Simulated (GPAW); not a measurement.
**How TlCl absorbs and reflects light**

Aim: the dielectric function of TlCl, and the optical constants that follow from it. The cell comes from an older database entry, whose edges can differ from later determinations, mostly by under a per cent.

Calculated with GPAW 26.7.0; DFT, PBE, plane-wave PAW (GPAW data sets), scalar-relativistic, RPA, optical limit.

The database entry behind the starting cell differs from later determinations by our own check (0.1 to 0.3 % short, probably kX units), so it need not match the best structure at ambient conditions.

## Step 1: The starting structure

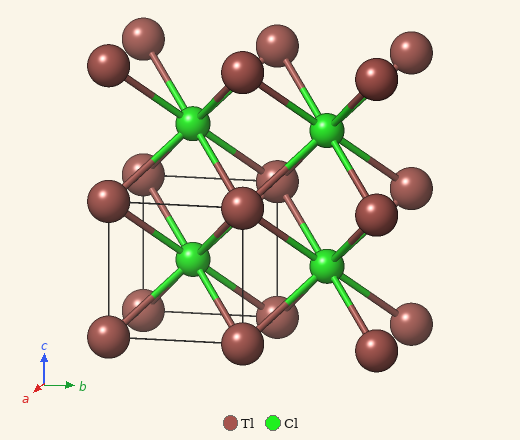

The starting structure, seen slightly off an axis (thallium brown, chlorine green). 1×2×2 cells are drawn. Some periodic images of atoms are drawn too.

Structure file:

```
Tl Cl
1.0
     3.83400    0.00000    0.00000
     0.00000    3.83400    0.00000
     0.00000    0.00000    3.83400
Tl Cl
1 1
Direct
  0.00000 0.00000 0.00000
  0.50000 0.50000 0.50000
```

## Step 2: Ground state

The self-consistent density comes first; it also tells whether there is a gap, which decides the occupations and the need for a Drude term.

This step: DFT, PBE, plane-wave PAW (GPAW data sets), scalar-relativistic, ground state (GPAW 26.7.0).

The input, gs.py:

```python
from ase import Atoms
from ase.dft.bandgap import bandgap
from gpaw import GPAW, PW, FermiDirac

atoms = Atoms(['Tl', 'Cl'],
              cell=[[3.834000000000, 0.000000000000, 0.000000000000],
                    [0.000000000000, 3.834000000000, 0.000000000000],
                    [0.000000000000, 0.000000000000, 3.834000000000]],
              scaled_positions=[[0.000000000000, 0.000000000000, 0.000000000000],
                                [0.500000000000, 0.500000000000, 0.500000000000]],
              pbc=[True, True, True])
atoms.calc = GPAW(mode=PW(500), xc='PBE', kpts={'size': (6, 6, 6), 'gamma': True},
                  occupations=FermiDirac(0.05), maxiter=150, txt='gs.txt')
print('energy (eV)', atoms.get_potential_energy())
print('Fermi level (eV)', atoms.calc.get_fermi_level())
print('valence electrons', atoms.calc.get_number_of_electrons())
print('gap (eV)', bandgap(atoms.calc, output=None)[0])
print('direct gap (eV)', bandgap(atoms.calc, direct=True, output=None)[0])
atoms.calc.write('gs.gpw')
```

Started as:

```
> OMP_NUM_THREADS=1 python gs.py
```

Numbers of over 12 decimals in the logs are rounded to 6 here.

The log of the run:

```text
__  _  _
 | _ |_)|_||  |
 |__||  | ||/\| - 26.7.0

Versions:
  Python: 3.12.14
  ASE:    3.29.0
  Numpy:  2.5.5
  Scipy:  1.18.1
  Libxc:  7.0.0

Input parameters:
  mode=PW(ecut=500.0),
  kpts=MonkhorstPack(size=(6, 6, 6), gamma=True),
  maxiter=150,
  occupations=Occupations(name='fermi-dirac', width=0.05, fixmagmom=False),
  xc=XC(name='PBE')

Diagonalizing LCAO Hamiltonian
Converting LCAO to pw mode
   .--------.
  /|        |
 * |        |
 | |  Cl    |
 | |        |
 | .--------.
 |/        /
 Tl-------*

Atoms  # Å, Bohr magnetons
|   | symbol |        x |        y |        z |    initial magnetic moments |
| 0 |     Tl | 0.000000 | 0.000000 | 0.000000 | ( 0.0000,  0.0000,  0.0000) |
| 1 |     Cl | 1.917000 | 1.917000 | 1.917000 | ( 0.0000,  0.0000,  0.0000) |

Unit cell  # Å
| periodic |        x |        y |        z |  lengths |    angles |
|      yes | 3.834000 | 0.000000 | 0.000000 | 3.834000 | 90.000000 |
|      yes | 0.000000 | 3.834000 | 0.000000 | 3.834000 | 90.000000 |
|      yes | 0.000000 | 0.000000 | 3.834000 | 3.834000 | 90.000000 |

Number of symmetries: 48
Symmetry operations  # r_c * U_cc + t_c -> r_c
|    | kind |            matrix            |
|  0 |  E   |  1, 0, 0,  0, 1, 0,  0, 0, 1 |
|  1 |  σ   |  1, 0, 0,  0, 1, 0,  0, 0,-1 |
|  2 |  σ   |  1, 0, 0,  0, 0, 1,  0, 1, 0 |
|  3 |  C4  |  1, 0, 0,  0, 0, 1,  0,-1, 0 |
|  4 |  C4  |  1, 0, 0,  0, 0,-1,  0, 1, 0 |
|  5 |  σ   |  1, 0, 0,  0, 0,-1,  0,-1, 0 |
|  6 |  σ   |  1, 0, 0,  0,-1, 0,  0, 0, 1 |
|  7 |  C2  |  1, 0, 0,  0,-1, 0,  0, 0,-1 |
|  8 |  σ   |  0, 1, 0,  1, 0, 0,  0, 0, 1 |
|  9 |  C2  |  0, 1, 0,  1, 0, 0,  0, 0,-1 |
| 10 |  C3  |  0, 1, 0,  0, 0, 1,  1, 0, 0 |
| 11 |  S6  |  0, 1, 0,  0, 0, 1, -1, 0, 0 |
| 12 |  S6  |  0, 1, 0,  0, 0,-1,  1, 0, 0 |
| 13 |  C3  |  0, 1, 0,  0, 0,-1, -1, 0, 0 |
| 14 |  C4  |  0, 1, 0, -1, 0, 0,  0, 0, 1 |
| 15 |  S4  |  0, 1, 0, -1, 0, 0,  0, 0,-1 |
| 16 |  C3  |  0, 0, 1,  1, 0, 0,  0, 1, 0 |
| 17 |  S6  |  0, 0, 1,  1, 0, 0,  0,-1, 0 |
| 18 |  σ   |  0, 0, 1,  0, 1, 0,  1, 0, 0 |
| 19 |  C4  |  0, 0, 1,  0, 1, 0, -1, 0, 0 |
| 20 |  C2  |  0, 0, 1,  0,-1, 0,  1, 0, 0 |
| 21 |  S4  |  0, 0, 1,  0,-1, 0, -1, 0, 0 |
| 22 |  S6  |  0, 0, 1, -1, 0, 0,  0, 1, 0 |
| 23 |  C3  |  0, 0, 1, -1, 0, 0,  0,-1, 0 |
| 24 |  S6  |  0, 0,-1,  1, 0, 0,  0, 1, 0 |
| 25 |  C3  |  0, 0,-1,  1, 0, 0,  0,-1, 0 |
| 26 |  C4  |  0, 0,-1,  0, 1, 0,  1, 0, 0 |
| 27 |  σ   |  0, 0,-1,  0, 1, 0, -1, 0, 0 |
| 28 |  S4  |  0, 0,-1,  0,-1, 0,  1, 0, 0 |
| 29 |  C2  |  0, 0,-1,  0,-1, 0, -1, 0, 0 |
| 30 |  C3  |  0, 0,-1, -1, 0, 0,  0, 1, 0 |
| 31 |  S6  |  0, 0,-1, -1, 0, 0,  0,-1, 0 |
| 32 |  C4  |  0,-1, 0,  1, 0, 0,  0, 0, 1 |
| 33 |  S4  |  0,-1, 0,  1, 0, 0,  0, 0,-1 |
| 34 |  S6  |  0,-1, 0,  0, 0, 1,  1, 0, 0 |
| 35 |  C3  |  0,-1, 0,  0, 0, 1, -1, 0, 0 |
| 36 |  C3  |  0,-1, 0,  0, 0,-1,  1, 0, 0 |
| 37 |  S6  |  0,-1, 0,  0, 0,-1, -1, 0, 0 |
| 38 |  σ   |  0,-1, 0, -1, 0, 0,  0, 0, 1 |
| 39 |  C2  |  0,-1, 0, -1, 0, 0,  0, 0,-1 |
| 40 |  σ   | -1, 0, 0,  0, 1, 0,  0, 0, 1 |
| 41 |  C2  | -1, 0, 0,  0, 1, 0,  0, 0,-1 |
| 42 |  C2  | -1, 0, 0,  0, 0, 1,  0, 1, 0 |
| 43 |  S4  | -1, 0, 0,  0, 0, 1,  0,-1, 0 |
| 44 |  S4  | -1, 0, 0,  0, 0,-1,  0, 1, 0 |
| 45 |  C2  | -1, 0, 0,  0, 0,-1,  0,-1, 0 |
| 46 |  C2  | -1, 0, 0,  0,-1, 0,  0, 0, 1 |
| 47 |  i   | -1, 0, 0,  0,-1, 0,  0, 0,-1 |

BZ-sampling:
  Number of BZ points: 216
  Number of IBZ points: 20

  Monkhorst-Pack size: [6, 6, 6]
  Monkhorst-Pack shift: [0.083333, 0.083333, 0.083333]

K-points  # in reciprocal-cell coordinates
|     |                                coordinates |     weight |
|   0 | (  0.00000000,   0.00000000,   0.00000000) | 0.00462963 |
|   1 | (  0.16666667,   0.00000000,   0.00000000) | 0.02777778 |
|   2 | (  0.16666667,   0.16666667,   0.00000000) | 0.05555556 |
|   3 | (  0.16666667,   0.16666667,   0.16666667) | 0.03703704 |
|   4 | (  0.33333333,   0.00000000,   0.00000000) | 0.02777778 |
|   5 | (  0.33333333,   0.16666667,   0.00000000) | 0.11111111 |
|   6 | (  0.33333333,   0.16666667,   0.16666667) | 0.11111111 |
|   7 | (  0.33333333,   0.33333333,   0.00000000) | 0.05555556 |
|   8 | (  0.33333333,   0.33333333,   0.16666667) | 0.11111111 |
|   9 | (  0.33333333,   0.33333333,   0.33333333) | 0.03703704 |
| ... |                                            |            |
|  19 | (  0.50000000,   0.50000000,   0.50000000) | 0.00462963 |

Plane wave coefficients: 1472
Cutoff: 500.0 eV

Spin-components: 1 (collinear spins)
Bands:           13
Projectors:      11
Spin-degeneracy: 2
Datatype:        complex128

Parallelization:
  kpt:    1
  domain: 1
  band:   1

Density:
  Valence electrons: 20.0
  Components: 1
  Grid points: [20 20 20]
  Charge: 0.0  # |e|

Potential:
  Grid points: [20 20 20]

species:
  Tl:
    name:    Thallium
    id:
    Z:       81.0
    valence: 13
    core:    68
    charge:  0.0  # [|e|]
    compensation charges:
      type: gauss
      rc: 0.38  # [Å]
      lmax: 2
    cutoffs:
      filter: 2.11  # [Å]
      core: 2.55  # [Å]
    projectors
    | kind |    occ | energy [eV] | rcut [Å] |
    |   6s |  2.000 |      -9.493 |    1.212 |
    |   6p |  1.000 |      -2.379 |    1.270 |
    |   5d | 10.000 |     -15.517 |    1.191 |
    |    s |        |      17.718 |    1.212 |
    |    p |        |      24.832 |    1.270 |
    |    d |        |      11.695 |    1.191 |

    Using partial waves for Tl as LCAO basis

  Cl:
    name:    Chlorine
    id:
    Z:       17.0
    valence: 7
    core:    10
    charge:  0.0  # [|e|]
    compensation charges:
      type: gauss
      rc: 0.25  # [Å]
      lmax: 2
    cutoffs:
      filter: 1.40  # [Å]
      core: 1.49  # [Å]
    projectors
    | kind |    occ | energy [eV] | rcut [Å] |
    |   3s |  2.000 |     -20.689 |    0.794 |
    |   3p |  5.000 |      -8.594 |    0.794 |
    |    s |        |       6.523 |    0.794 |
    |    p |        |      18.617 |    0.794 |
    |    d |        |       0.000 |    0.794 |

    Using partial waves for Cl as LCAO basis

Reference energy: -562599.929667  # eV

eigensolver:
  PPCG
  Converge bands: occupied
  niter=2

density mixing:
  MSR1-Mixer
  Pratt-step length: 0.05
  Maximum mixing coefficient: 0.75
  Old densities: 10
  SVD Regularization: 0.005
  Good broyden scale: 1.0
  Trust region scale: 1.0
  Backstep threshold: 4.0
  History deletion threshold: 6.0
  Fourier metric: weight=20.0, sigma=0.015

occupation numbers:
  Fermi-Dirac:
    width: 0.0500  # eV

poisson solver:
  ecut: 4000.0  # eV

xc functional:
  name: PBE with 2 nearest neighbor stencil

convergence criteria:
- Maximum [total energy] change in last 3 cyles: 0.0005 eV / valence electron
- Maximum integral of absolute [dens]ity change: 0.0001 electrons / valence electron
- Maximum integral of absolute [eigenst]ate change: 4e-08 eV^2 / valence electron
maximum number of iterations: 150

SCF iterations
|iter     |      energy | eigst |  dens |
|iter:   1||   -6.572895 | -0.77 |       |
|iter:   2||   -6.496163 | -2.15 | -1.31 |
|iter:   3||   -6.218628 | -1.47 | -1.35 |
|iter:   4||   -6.217053 | -3.50 | -1.87 |
|iter:   5||   -6.217333c| -4.34 | -2.26 |
|iter:   6||   -6.217380c| -5.62 | -3.12 |
|iter:   7||   -6.217388c| -6.78 | -3.55 |
|iter:   8||   -6.217389c| -7.66c| -4.44c|

Converged in 8 steps
SCF loop duration: 3.375 s (0.422 s/step)
Energy contributions relative to reference atoms: (reference = -562599.929667)

Energy contributions:
  Kinetic:          12.677533
  Coulomb:         -13.068476
  Zero:              0.049703
  External:          0.000000
  Xc:               -5.876149
  Entropy:          -0.000000
  Spinorbit:         0.000000
  ----------------------------
  Free energy:      -6.217389
  Extrapolated:     -6.217389

dipole moment: (-15.885757, -15.885757, -15.885757)  # |e|*Ang

Fermi level: 4.281
Eigenvalues  # (at kpt = [0.000, 0.000, 0.000])
| band index |      eig [eV] | occ [0-2] |
|          0 |       -10.504 |     2.000 |
|        ... |               |           |
|          2 |        -6.652 |     2.000 |
|          3 |        -6.410 |     2.000 |
|          4 |        -6.410 |     2.000 |
|          5 |        -6.410 |     2.000 |
|          6 |        -1.233 |     2.000 |
|          7 |         1.745 |     2.000 |
|          8 |         1.745 |     2.000 |
|          9 |         1.745 |     2.000 |
|         10 |        11.051 |     0.000 |
|         11 |        11.051 |     0.000 |
|         12 |        11.051 |     0.000 |

Gap: 2.026 eV
Transition (v -> c):
  (s=0, k=10, n=9, [0.50, 0.00, 0.00]) -> (s=0, k=10, n=10, [0.50, 0.00, 0.00])
No difference between direct/indirect transitions

--- standard output ---
energy (eV) -6.217389
Fermi level (eV) 4.281038
valence electrons 20.0
gap (eV) 2.025673
direct gap (eV) 2.025673
```

The job ended after 4.8 s (1 thread of Arm Neoverse V2, shared host; peak memory 0.14 GiB).

This step gave:

* energy: -6.217 eV
* Fermi energy: 4.281 eV
* gap on the k-mesh: 2.026 eV
* direct gap on the mesh: 2.026 eV
* electrons: 20

There is a gap, 2.03 eV on this mesh (points off the mesh can give less), so no carriers' term is needed.

## Step 3: Bands for the response

The response needs many more empty bands than the density does.

This step: DFT, PBE, plane-wave PAW (GPAW data sets), scalar-relativistic, bands at fixed density (GPAW 26.7.0).

The input, nscf.py:

```python
from ase.dft.bandgap import bandgap
from gpaw import GPAW, FermiDirac

calc = GPAW('gs.gpw').fixed_density(kpts={'size': (9, 9, 9), 'gamma': True}, nbands=44, convergence={'bands': 38},
                                    occupations=FermiDirac(0.001), txt='nscf.txt')
print('gap (eV)', bandgap(calc, output=None)[0])
print('direct gap (eV)', bandgap(calc, direct=True, output=None)[0])
print('top band over the Fermi level (eV)', min(calc.get_eigenvalues(kpt=k)[37] for k in range(len(calc.get_ibz_k_points()))) - calc.get_fermi_level())
calc.write('full.gpw', mode='all')
```

Started as:

```
> OMP_NUM_THREADS=1 python nscf.py
```

The log of the run:

```text
Diagonalizing LCAO Hamiltonian
Converting LCAO to pw mode
convergence criteria:
- Maximum integral of absolute [eigenst]ate change: 4e-08 eV^2 / valence electron
maximum number of iterations: 150

SCF iterations
|iter     |      energy | eigst |  dens |
|iter:   1||             | +3.61 |       |
|iter:   2||             | +2.23 |       |
|iter:   3||             | +1.27 |       |
|iter:   4||             | +0.28 |       |
|iter:   5||             | -0.55 |       |
|iter:   6||             | -1.36 |       |
|iter:   7||             | -2.12 |       |
|iter:   8||             | -2.89 |       |
|iter:   9||             | -3.69 |       |
|iter:  10||             | -4.49 |       |
|iter:  11||             | -5.31 |       |
|iter:  12||             | -6.11 |       |
|iter:  13||             | -6.86 |       |
|iter:  14||             | -7.28 |       |
|iter:  15||             | -7.70c|       |
SCF steps: 15
  __  _  _
 | _ |_)|_||  |
 |__||  | ||/\| - 26.7.0

Versions:
  Python: 3.12.14
  ASE:    3.29.0
  Numpy:  2.5.5
  Scipy:  1.18.1
  Libxc:  7.0.0

Input parameters:
  mode=PW(ecut=500.0),
  convergence={'bands': 38},
  gpts=array([20, 20, 20]),
  kpts=MonkhorstPack(size=(9, 9, 9), gamma=True),
  maxiter=150,
  nbands=44,
  occupations=Occupations(name='fermi-dirac', width=0.001, fixmagmom=False),
  parallel={},
  xc=XC(name='PBE')

--- standard output ---
gap (eV) 2.320636
direct gap (eV) 2.320636
top band over the Fermi level (eV) 29.403602
```

Elapsed: 37 s, on 1 thread; peak memory 0.18 GiB.

This step gave:

```
gap on the k-mesh      : 2.321 eV
direct gap on the mesh : 2.321 eV
```

## Step 4: Dielectric function, RPA

Local fields let the induced charge screen the field inside the cell, which as a rule lowers ε, most along directions where the density is uneven.

This step: DFT, PBE, plane-wave PAW (GPAW data sets), scalar-relativistic, RPA, optical limit (GPAW 26.7.0).

The input, df.py:

```python
from gpaw.response.df import DielectricFunction

df = DielectricFunction('full.gpw', frequencies={'type': 'nonlinear', 'domega0': 0.03, 'omega2': 8},
                        ecut=50,
                        eta=0.15,
                        nbands=38,
                        txt='df.txt')
for direction in ['x', 'z']:
    df.get_dielectric_function(xc='RPA', direction=direction, filename=f'df_{direction}.csv')
```

Started as:

```
> OMP_NUM_THREADS=1 python df.py
```

The log of the run:

```text
Using integrator: PointIntegrator
NonLinearFrequencyDescriptor(from 0.000 to 50.231 eV, 466 points)
Nonperiodic BCs:  [False False False]
Using integrator: PointIntegrator
NonLinearFrequencyDescriptor(from 0.000 to 50.231 eV, 466 points)
Nonperiodic BCs:  [False False False]

Calculating chi0 body with:
    Ground state adapter containing:
    Number of spins: 1
    Number of kpoints: 729
    Number of irreducible kpoints: 35
    Number of completely occupied states: 10
    Number of partially occupied states: 10

    Linear response parametrization:
    q_c: [0.0, 0.0, 0.0]
    Number of frequency points: 466
    Planewave cutoff: 50.0
    Number of bands: 38
    Number of planewaves: 33
    Broadening (eta): 0.15

Integrating chi0 body.

Symmetries of q_c:
    Direct symmetries (Uq -> q): 48
    Indirect symmetries (TUq -> q): 0
In total 48 allowed symmetries.

35 groups of equivalent kpoints. 95.198903% reduction.

Integral kind: spectral function

Calculating chi0 optical extensions with:
    Ground state adapter containing:
    Number of spins: 1
    Number of kpoints: 729
    Number of irreducible kpoints: 35
    Number of completely occupied states: 10
    Number of partially occupied states: 10

    Linear response parametrization:
    Number of frequency points: 466
    Planewave cutoff: 50.0
    Number of bands: 38
    Number of planewaves: 33
    Broadening (eta): 0.15
Integrating chi0 head and wings.

Symmetries of q_c:
    Direct symmetries (Uq -> q): 48
    Indirect symmetries (TUq -> q): 0
In total 48 allowed symmetries.

35 groups of equivalent kpoints. 95.198903% reduction.

Integral kind: spectral function wings
```

Run time: 4.7 s. Hardware: 1 thread; peak memory 0.24 GiB.

This step gave:

| Item | Value |
| --- | --- |
| electronic dielectric constant ε∞, mean over x, y and z (by symmetry where fewer were run) | 4.979 |
| main peak of Im epsilon, first axis | 5.342 eV |

Some rows of df_x.csv (energy; Re and Im without local fields; Re and Im with them):

```text
0.000000, 5.753201, 0.000000, 4.978673, 0.000000
0.429336, 5.787791, 0.024619, 5.008047, 0.020919
0.878195, 5.903867, 0.054741, 5.106780, 0.046634
1.347938, 6.138129, 0.100208, 5.306824, 0.085851
1.840057, 6.593064, 0.203953, 5.698573, 0.176976
2.356191, 7.165494, 0.857705, 6.184357, 0.766080
2.898142, 7.047734, 1.651742, 6.031547, 1.490300
3.467895, 8.070676, 1.848107, 6.815029, 1.685859
4.067647, 8.846716, 5.504005, 7.309024, 4.722386
4.699832, 8.609398, 7.734872, 6.777722, 6.138448
5.367152, 1.094520, 11.627586, 1.584981, 9.572592
6.072622, -1.031249, 6.241079, -0.641773, 5.288167
6.819608, -0.181783, 4.335264, -0.039480, 3.338384
7.611886, 0.236623, 3.446886, 0.216925, 2.569713
8.453705, -1.066783, 2.666226, -0.515428, 2.127052
9.349861, 0.713550, 1.665115, 0.482469, 1.215577
10.305790, 0.479818, 2.548793, 0.671630, 1.625773
11.327680, -0.198690, 1.473080, 0.145257, 1.242502
12.422601, 0.625626, 1.368134, 0.606531, 1.144771
13.598673, 0.350989, 1.957339, 0.838573, 1.396655
```

Values under the direct gap are tails of Lorentzian lines. The Im ε, E ∥ x or z by photon energy; read off at these points:

```csv
photon energy (eV),"Im ε, E ∥ x or z"
0.0,0
1.0,0.0551
2.0,0.253
3.0,1.35
4.0,4.45
5.0,8.92
5.3,9.49
6.0,5.60
7.0,3.23
8.0,2.72
9.0,1.14
10.0,1.66
10.5,1.88
11.0,1.63
12.0,0.843
13.0,1.10
```

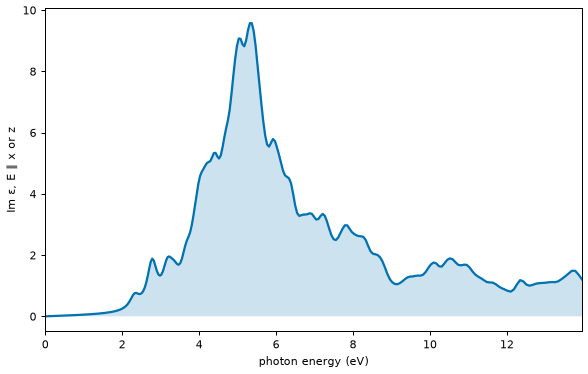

Im ε, E ∥ x or z, plotted against photon energy.

The Re ε, E ∥ x or z by photon energy:

```csv
photon energy (eV),"Re ε, E ∥ x or z"
0,4.98
1,5.15
2,5.90
3,6.38
4,7.66
5,5.35
6,-0.444
7,-0.107
8,-0.199
9,-0.239
10,0.831
11,0.137
12,0.484
13,0.770
```

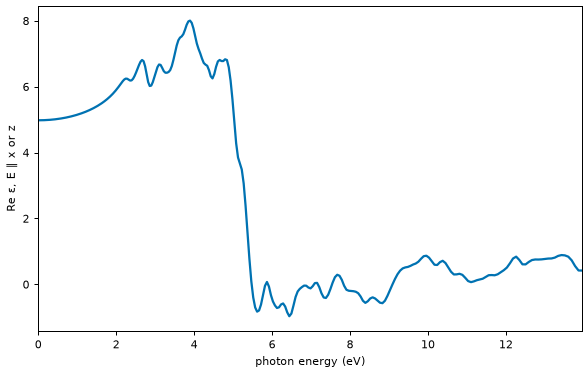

Re ε, E ∥ x or z, plotted against photon energy.

Refractive index n and extinction k against photon energy:

```csv
photon energy (eV),n,k
0,2.23,0
1,2.27,0.0121
2,2.43,0.0520
3,2.54,0.266
4,2.87,0.775
5,2.81,1.59
6,1.61,1.74
7,1.25,1.29
8,1.12,1.21
9,0.682,0.838
10,1.16,0.714
11,0.941,0.866
12,0.854,0.494
13,1.03,0.534
```

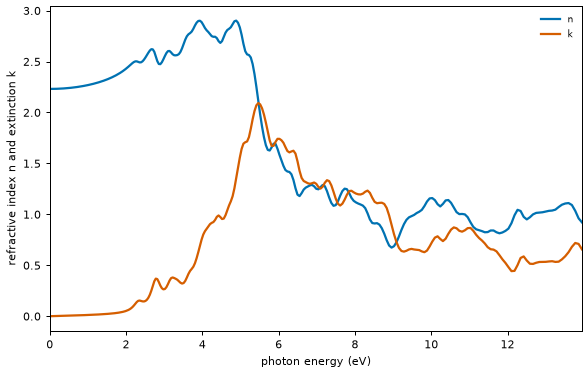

Refractive index n and extinction k against photon energy.

Values under the direct gap are tails of Lorentzian lines. Im ε, E ∥ x or z against photon energy; read off at these points:

```csv
photon energy (eV),without local fields,with local fields
0.0,0,0
1.0,0.0646,0.0551
2.0,0.289,0.253
3.0,1.51,1.35
4.0,5.18,4.45
5.0,11.6,8.92
5.3,11.7,9.49
6.0,6.72,5.60
7.0,4.01,3.23
8.0,3.44,2.72
9.0,1.16,1.14
10.0,2.52,1.66
10.4,2.70,1.77
11.0,1.92,1.63
12.0,1.11,0.843
13.0,1.64,1.10
```

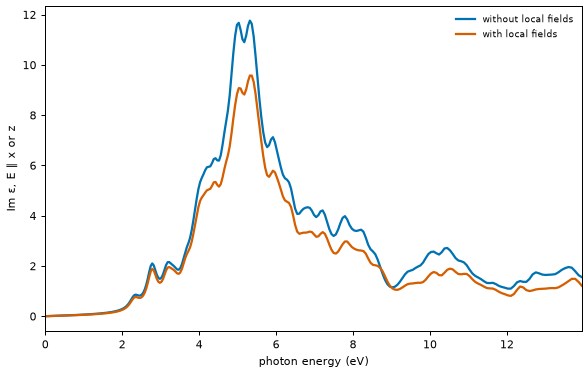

Im ε, E ∥ x or z, plotted against photon energy.

The loss function −Im 1/ε at q → 0, E ∥ x or z has structure finer than the step of the table below, so its rows give means over 1 eV, whole bins alone (the curve runs from 0 to 14.0 eV). Peaks (eV: height): 9.1: 0.946, 11.9: 0.941, 12.5: 0.719.

Values under the direct gap are tails of Lorentzian lines. The loss function −Im 1/ε at q → 0, E ∥ x or z by energy loss; means over each step:

```csv
energy loss (eV),"loss function −Im 1/ε at q → 0, E ∥ x or z"
1,0.00214
2,0.00979
3,0.0351
4,0.0560
5,0.0865
6,0.186
7,0.312
8,0.377
9,0.681
10,0.541
11,0.656
12,0.792
13,0.610
```

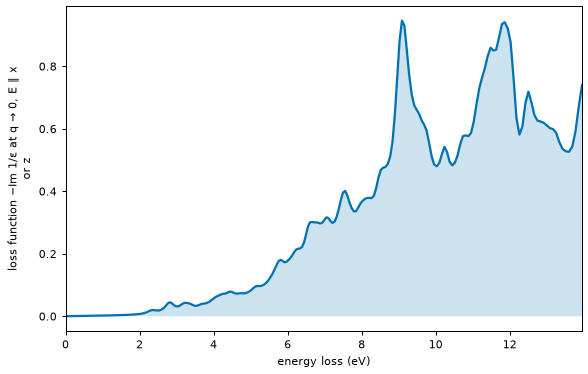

Loss function −Im 1/ε at q → 0, E ∥ x or z against energy loss.

At chosen wavelengths:

```csv
wavelength (nm),n,k,R (%),1/α
1550,2.25,0.009,14.9,13 µm
800,2.33,0.024,16.0,2.7 µm
633,2.42,0.047,17.2,1.1 µm
450,2.58,0.353,20.2,101 nm
405,2.59,0.288,20.1,112 nm
308,2.86,0.803,26.4,31 nm
193,1.28,1.605,34.1,9.6 nm
```

Below the direct gap, k and the depth come from the tails of the Lorentzian lines, not from transitions.

## Step 5: What came out

* electronic dielectric constant ε∞, mean over x, y and z (by symmetry where fewer were run) (RPA): 4.98
* main peak of Im epsilon, first axis: 5.34 eV

In words: At this level (PBE, RPA) TlCl has ε∞ = 4.98 and n = 2.25 at 1550 nm, and Im ε peaks at 5.3 eV. On the mesh the gap is 2.32 eV and the least direct gap 2.32 eV. Local fields change the static value along x from 5.75 to 4.98 (-13 %). Distinct maxima of Im ε, read by a parabola through the highest points, lie at 2.79 eV (1.9), 5.34 eV (9.6), 7.82 eV (3.0) and 10.53 eV (1.9). Excitons and phonon-assisted transitions are missing; PBE gaps are as a rule too small, which pulls the onset down and ε∞ up, while the missing spin-orbit coupling works the other way with such heavy atoms. Spin-orbit coupling is left out although heavy atoms are present. The sum runs over mesh points, so small or evenly spaced maxima can still be ripples of the mesh.

[Machine, clock and banner lines and Python warnings are left out of the logs.]

[Logs are printed without paths, hosts, clocks, repeated set-up lines and the standing remarks that a program may print on its own settings, such as how far it seeks lower states.]

[Hosts, paths, dates, database ids (printed as entryN), source tags and the programs' standing remarks are cut or masked in the printed files.]
